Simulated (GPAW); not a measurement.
**NaCl: what the settings do to the optical spectrum**

Aim: to see which settings the spectrum of NaCl depends on, and what each costs. The cell comes from an older database entry, whose edges can differ from later determinations, mostly by under a per cent.

Calculated with GPAW 26.7.0; DFT, PBE, plane-wave PAW (GPAW data sets), scalar-relativistic, RPA, optical limit.

The database entry behind the starting cell differs from later determinations by our own check (an axis about 0.4 % short against later determinations), so it need not match the best structure at ambient conditions.

### 1. Set-up

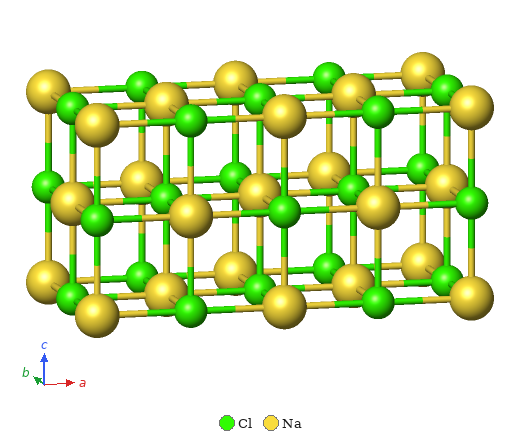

The cell as given, slightly off an axis (chlorine green, sodium yellow). 2×1×1 cells are drawn. This picture shows the conventional cell, with its axes. Some periodic images of atoms are drawn too.

### 2. Ground state

The self-consistent density comes first; it also tells whether there is a gap, which decides the occupations and the need for a Drude term.

This step: DFT, PBE, plane-wave PAW (GPAW data sets), scalar-relativistic, ground state (GPAW 26.7.0).

gs.py reads:

```python
from ase import Atoms
from ase.dft.bandgap import bandgap
from gpaw import GPAW, PW, FermiDirac

atoms = Atoms(['Cl', 'Na'],
              cell=[[0.000000000000, 2.810000000000, 2.810000000000],
                    [2.810000000000, 0.000000000000, 2.810000000000],
                    [2.810000000000, 2.810000000000, 0.000000000000]],
              scaled_positions=[[0.500000000000, 0.500000000000, 0.500000000000],
                                [0.000000000000, 0.000000000000, 0.000000000000]],
              pbc=[True, True, True])
atoms.calc = GPAW(mode=PW(500), xc='PBE', kpts={'size': (7, 7, 7), 'gamma': True},
                  occupations=FermiDirac(0.05), maxiter=150, txt='gs.txt')
print('energy (eV)', atoms.get_potential_energy())
print('Fermi level (eV)', atoms.calc.get_fermi_level())
print('valence electrons', atoms.calc.get_number_of_electrons())
print('gap (eV)', bandgap(atoms.calc, output=None)[0])
print('direct gap (eV)', bandgap(atoms.calc, direct=True, output=None)[0])
atoms.calc.write('gs.gpw')
```

The run is started by

```
$ OMP_NUM_THREADS=1 python gs.py
```

Numbers of over 12 decimals in the logs are rounded to 6 here.

Output:

```text
__  _  _
 | _ |_)|_||  |
 |__||  | ||/\| - 26.7.0

Versions:
  Python: 3.12.14
  ASE:    3.29.0
  Numpy:  2.5.5
  Scipy:  1.18.1
  Libxc:  7.0.0

Input parameters:
  mode=PW(ecut=500.0),
  kpts=MonkhorstPack(size=(7, 7, 7), gamma=True),
  maxiter=150,
  occupations=Occupations(name='fermi-dirac', width=0.05, fixmagmom=False),
  xc=XC(name='PBE')

Diagonalizing LCAO Hamiltonian
Converting LCAO to pw mode

[...]
|          1 |       -21.253 |     2.000 |
|          2 |       -21.253 |     2.000 |
[...]
|          9 |        16.864 |     0.000 |
|         10 |        16.864 |     0.000 |

Gap: 5.158 eV
Transition (v -> c):
  (s=0, k=0, n=6, [0.00, 0.00, 0.00]) -> (s=0, k=0, n=7, [0.00, 0.00, 0.00])
No difference between direct/indirect transitions

--- standard output ---
energy (eV) -6.756669
Fermi level (eV) 1.589351
valence electrons 14.0
gap (eV) 5.158247
direct gap (eV) 5.158247
[key lines of the parts left out:]
Converged in 8 steps
Free energy:      -6.756669
dipole moment: (-5.240526, -5.240526, -5.240526)  # |e|*Ang
```

Wall time 6.6 s (1 thread of Arm Neoverse V1, shared host); peak memory 0.13 GiB.

This step gave:

```
energy                 : -6.757 eV
Fermi energy           : 1.589 eV
gap on the k-mesh      : 5.158 eV
direct gap on the mesh : 5.158 eV
electrons              : 14
```

There is a gap, 5.16 eV on this mesh (points off the mesh can give less), so no carriers' term is needed.

### 3. Bands for the response

The response needs many more empty bands than the density does.

This step: DFT, PBE, plane-wave PAW (GPAW data sets), scalar-relativistic, bands at fixed density (GPAW 26.7.0).

nscf.py reads:

```python
from ase.dft.bandgap import bandgap
from gpaw import GPAW, FermiDirac

calc = GPAW('gs.gpw').fixed_density(kpts={'size': (11, 11, 11), 'gamma': True}, nbands=37, convergence={'bands': 31},
                                    occupations=FermiDirac(0.001), txt='nscf.txt')
print('gap (eV)', bandgap(calc, output=None)[0])
print('direct gap (eV)', bandgap(calc, direct=True, output=None)[0])
print('top band over the Fermi level (eV)', min(calc.get_eigenvalues(kpt=k)[30] for k in range(len(calc.get_ibz_k_points()))) - calc.get_fermi_level())
calc.write('full.gpw', mode='all')
```

The run is started by

```
$ OMP_NUM_THREADS=1 python nscf.py
```

Output:

```text
Diagonalizing LCAO Hamiltonian
Converting LCAO to pw mode
convergence criteria:
- Maximum integral of absolute [eigenst]ate change: 4e-08 eV^2 / valence electron
maximum number of iterations: 150

SCF iterations
|iter     |      energy | eigst |  dens |
|iter:   1||             | +3.49 |       |
|iter:   2||             | +1.89 |       |
|iter:   3||             | +0.17 |       |
[...]
|iter:   9||             | -6.57 |       |
|iter:  10||             | -7.16 |       |
|iter:  11||             | -7.66c|       |
SCF steps: 11
  __  _  _
 | _ |_)|_||  |
 |__||  | ||/\| - 26.7.0

Versions:
  Python: 3.12.14
  ASE:    3.29.0
  Numpy:  2.5.5
  Scipy:  1.18.1
  Libxc:  7.0.0

Input parameters:
  mode=PW(ecut=500.0),
  convergence={'bands': 31},
  gpts=array([21, 21, 21]),
  kpts=MonkhorstPack(size=(11, 11, 11), gamma=True),
  maxiter=150,
  nbands=37,
  occupations=Occupations(name='fermi-dirac', width=0.001, fixmagmom=False),
  parallel={},
  xc=XC(name='PBE')

--- standard output ---
gap (eV) 5.158247
direct gap (eV) 5.158247
top band over the Fermi level (eV) 32.008863
```

Wall time 53 s (1 thread); peak memory 0.19 GiB.

### 4. Dielectric function, RPA

Local fields let the induced charge screen the field inside the cell, which as a rule lowers ε, most along directions where the density is uneven.

This step: DFT, PBE, plane-wave PAW (GPAW data sets), scalar-relativistic, RPA, optical limit (GPAW 26.7.0).

df.py reads:

```python
from gpaw.response.df import DielectricFunction

df = DielectricFunction('full.gpw', frequencies={'type': 'nonlinear', 'domega0': 0.03, 'omega2': 8},
                        ecut=60,
                        eta=0.1,
                        nbands=31,
                        txt='df.txt')
for direction in ['x']:
    df.get_dielectric_function(xc='RPA', direction=direction, filename=f'df_{direction}.csv')
```

The run is started by

```
$ OMP_NUM_THREADS=1 python df.py
```

Output:

```text
Using integrator: PointIntegrator
NonLinearFrequencyDescriptor(from 0.000 to 59.487 eV, 487 points)
Nonperiodic BCs:  [False False False]
Using integrator: PointIntegrator
NonLinearFrequencyDescriptor(from 0.000 to 59.487 eV, 487 points)
Nonperiodic BCs:  [False False False]

Calculating chi0 body with:
    Ground state adapter containing:
    Number of spins: 1
    Number of kpoints: 1331
    Number of irreducible kpoints: 56
    Number of completely occupied states: 7
    Number of partially occupied states: 7

    Linear response parametrization:
    q_c: [0.0, 0.0, 0.0]
[...]
Calculating chi0 optical extensions with:
    Ground state adapter containing:
    Number of spins: 1
    Number of kpoints: 1331
    Number of irreducible kpoints: 56
    Number of completely occupied states: 7
    Number of partially occupied states: 7

    Linear response parametrization:
    Number of frequency points: 487
    Planewave cutoff: 60.0
    Number of bands: 31
    Number of planewaves: 59
    Broadening (eta): 0.1
Integrating chi0 head and wings.

Symmetries of q_c:
    Direct symmetries (Uq -> q): 48
    Indirect symmetries (TUq -> q): 0
In total 48 allowed symmetries.

56 groups of equivalent kpoints. 95.792637% reduction.

Integral kind: spectral function wings
```

Run time: 8.8 s. Hardware: 1 thread; peak memory 0.27 GiB.

This step gave:

- electronic dielectric constant ε∞, mean over x, y and z (by symmetry where fewer were run): 2.318
- main peak of Im epsilon, first axis: 8.848 eV

The Im ε, E ∥ x has structure finer than the step of the table below, so its rows give means over 1 eV, whole bins alone (the curve runs from 0 to 21.9 eV). Peaks (eV: height): 6.2: 1.12, 6.9: 1.36, 8.5: 3.08, 8.8: 3.44, 11.5: 2.53.

Values under the direct gap are tails of Lorentzian lines. The Im ε, E ∥ x by photon energy; means over each step:

```csv
photon energy (eV),"Im ε, E ∥ x"
1,0.00295
2,0.00653
3,0.0119
4,0.0232
5,0.150
6,0.635
7,1.15
8,2.37
9,2.60
10,1.71
11,2.12
12,2.10
13,1.43
14,1.28
15,0.907
16,0.729
17,0.589
18,0.600
19,0.694
20,0.538
21,0.528
```

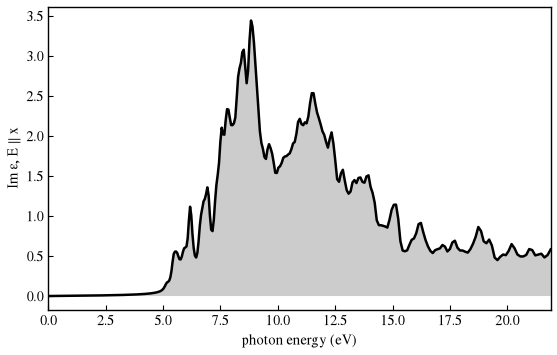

Im ε, E ∥ x against photon energy.

### 5. ALDA kernel

The adiabatic LDA kernel adds short-range exchange and correlation to the response; in crystals it binds no excitons.

This step: DFT, PBE, plane-wave PAW (GPAW data sets), scalar-relativistic, linear-response TDDFT with the ALDA kernel, optical limit (GPAW 26.7.0).

Changes to df.py since step 4:

```diff
@@ -8,2 +8,2 @@
 for direction in ['x']:
-    df.get_dielectric_function(xc='RPA', direction=direction, filename=f'df_{direction}.csv')
+    df.get_dielectric_function(xc='ALDA', direction=direction, filename=f'df_{direction}.csv')
```

The run is started by

```
$ OMP_NUM_THREADS=1 python df.py
```

Output:

```text
Using integrator: PointIntegrator
NonLinearFrequencyDescriptor(from 0.000 to 59.487 eV, 487 points)
Nonperiodic BCs:  [False False False]
Using integrator: PointIntegrator
NonLinearFrequencyDescriptor(from 0.000 to 59.487 eV, 487 points)
Nonperiodic BCs:  [False False False]

Calculating chi0 body with:
    Ground state adapter containing:
    Number of spins: 1
    Number of kpoints: 1331
    Number of irreducible kpoints: 56
    Number of completely occupied states: 7
    Number of partially occupied states: 7

    Linear response parametrization:
    q_c: [0.0, 0.0, 0.0]
[...]
Calculating chi0 optical extensions with:
    Ground state adapter containing:
    Number of spins: 1
    Number of kpoints: 1331
    Number of irreducible kpoints: 56
    Number of completely occupied states: 7
    Number of partially occupied states: 7

    Linear response parametrization:
    Number of frequency points: 487
    Planewave cutoff: 60.0
    Number of bands: 31
    Number of planewaves: 59
    Broadening (eta): 0.1
Integrating chi0 head and wings.

Symmetries of q_c:
    Direct symmetries (Uq -> q): 48
    Indirect symmetries (TUq -> q): 0
In total 48 allowed symmetries.

56 groups of equivalent kpoints. 95.792637% reduction.

Integral kind: spectral function wings
```

The job ended after 10 s (1 thread; peak memory 0.44 GiB).

This step gave:

```
electronic dielectric constant ε∞, mean over x, y and z (by symmetry where fewer were run) : 2.452
main peak of Im epsilon, first axis                                                        : 8.427 eV
```

The Im ε has structure finer than the step of the table below, so its rows give means over 1 eV, whole bins alone (the curve runs from 0 to 21.9 eV). Peaks (eV: height): base run 6.2: 1.12, 6.9: 1.36, 8.5: 3.08, 8.8: 3.44, 11.5: 2.53; ALDA kernel 6.2: 1.47, 6.9: 1.80, 8.5: 3.39, 8.8: 3.38, 11.5: 2.67.

The runs together. The Im ε by photon energy; means over each step:

| photon energy (eV) | base run | ALDA kernel |
| --- | --- | --- |
| 1 | 0.00295 | 0.00350 |
| 2 | 0.00653 | 0.00780 |
| 3 | 0.0119 | 0.0144 |
| 4 | 0.0232 | 0.0285 |
| 5 | 0.150 | 0.192 |
| 6 | 0.635 | 0.835 |
| 7 | 1.15 | 1.64 |
| 8 | 2.37 | 2.97 |
| 9 | 2.60 | 2.53 |
| 10 | 1.71 | 1.82 |
| 11 | 2.12 | 2.35 |
| 12 | 2.10 | 2.23 |
| 13 | 1.43 | 1.60 |
| 14 | 1.28 | 1.18 |
| 15 | 0.907 | 0.895 |
| 16 | 0.729 | 0.736 |
| 17 | 0.589 | 0.598 |
| 18 | 0.600 | 0.633 |
| 19 | 0.694 | 0.645 |
| 20 | 0.538 | 0.497 |
| 21 | 0.528 | 0.462 |

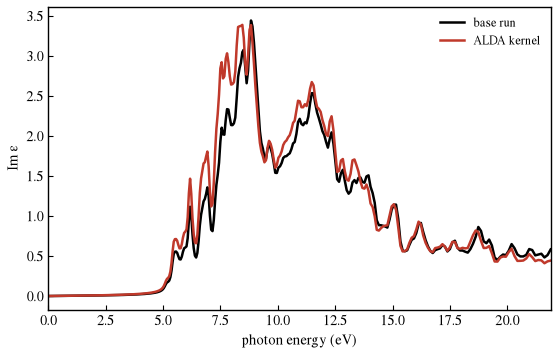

Im ε, plotted against photon energy.

ε∞ goes from 2.32 to 2.45 and the main peak goes from 8.85 to 8.43 eV, at about the same cost with the bands' step included (this step alone took 10 s, against 8.8 s).

### 6. Outcome

```
electronic dielectric constant ε∞, mean over x, y and z (by symmetry where fewer were run) (RPA) : 2.32
main peak of Im epsilon, first axis                                                              : 8.85 eV
```

**Reading.** ε∞ moves in “ALDA kernel” (+6 %). On the mesh the gap is 5.16 eV and the least direct gap 5.16 eV. In the base spectrum excitons and phonon-assisted transitions are missing; PBE gaps are as a rule too small, which pulls the onset down and ε∞ up. The sum runs over mesh points, so small or evenly spaced maxima can still be ripples of the mesh.

[Machine, clock and banner lines and Python warnings are left out of the logs.]

[Logs are printed without paths, hosts, clocks, repeated set-up lines and the standing remarks that a program may print on its own settings, such as how far it seeks lower states.]

[Hosts, paths, dates, database ids (printed as entryN), source tags and the programs' standing remarks are cut or masked in the printed files.]
